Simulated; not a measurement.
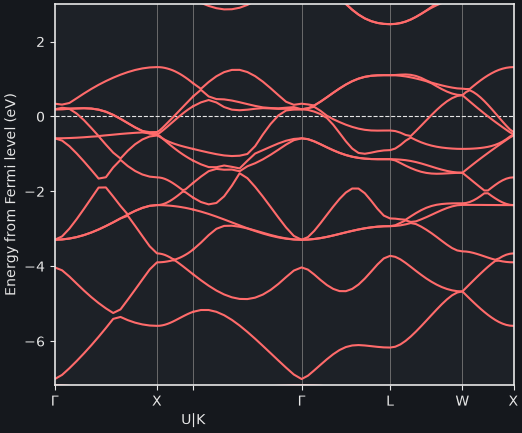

Band structure. Energies are counted from the Fermi level.

Q: Which Bravais lattice do the labels of the path belong to?

A: A face-centred cubic lattice: the path Γ–X–U|K–Γ–L–W–X runs through the special points of its Brillouin zone.

This input was run:

```
crystal:
  lattice:
    - [0.0, 4.233542121, 4.233542121]
    - [4.233542121, 0.0, 4.233542121]
    - [4.233542121, 4.233542121, 0.0]
  atoms:
    - { symbol: Li, position: [0.0, 0.0, 0.0] }
    - { symbol: Tl, position: [0.75, 0.75, 0.75] }
    - { symbol: Tl, position: [0.25, 0.25, 0.25] }
    - { symbol: B, position: [0.6446501898, 0.6446501898, 0.3553498102] }
    - { symbol: B, position: [0.3553498102, 0.6446501898, 0.3553498102] }
    - { symbol: B, position: [0.6446501898, 0.3553498102, 0.3553498102] }
    - { symbol: B, position: [0.3553498102, 0.3553498102, 0.6446501898] }
    - { symbol: B, position: [0.6446501898, 0.3553498102, 0.6446501898] }
    - { symbol: B, position: [0.3553498102, 0.6446501898, 0.6446501898] }
basis:
  ecutwfc: 420
kpoints:
  mp_grid: { grid: [8, 8, 8] }
  band_path:
    path:
      - [[0.0, 0.0, 0.0], [0.5, 0.0, 0.5], [0.625, 0.25, 0.625]]
      - [[0.375, 0.375, 0.75], [0.0, 0.0, 0.0], [0.5, 0.5, 0.5], [0.5, 0.25, 0.75], [0.5, 0.0, 0.5]]
    npoints: 14
hamiltonian:
  xc: pbe
scf:
  occupations: { method: gaussian, width: 0.1 }
  n_extra_bands: 22
output:
  forces: true
  stress: true
  eigenvalues: true
  populations: true
  dos: { projected: true, de: 0.02, nscf_kmesh: { grid: [10, 10, 10] } }
  bader: true
  write_density: true
  write_potential: true
  elf: true
  volumetric_format: npy
```

Run as:
```bash
dft run input.yaml --threads 1 --pin off --max-ram 2048MiB --backend cpu --events-out ev --progress --plain --runs-dir out
```

Q: Metal, semiconductor or insulator?

A: A metal: 3 bands cross the Fermi level along this path.

Q: Which levels at W lie nearest to the Fermi level?

A: At W the nearest levels lie 0.87 eV below and 0.57 eV above the Fermi level.

Q: On which lines of the path do bands cross the Fermi level?

A: Bands cross the Fermi level on every line of the path.

The structure is an invented one, so it need not be a known or stable phase. Spin-orbit coupling is left out, which matters for Tl.

The PBE single point behind this (9 atoms in its input) needed 2.8 min on one thread of Intel Xeon Platinum 8259CL (Skylake/Cascade Lake), with a peak memory of 0.68 GiB. The host was shared, so the time is rough. The program was a development build.
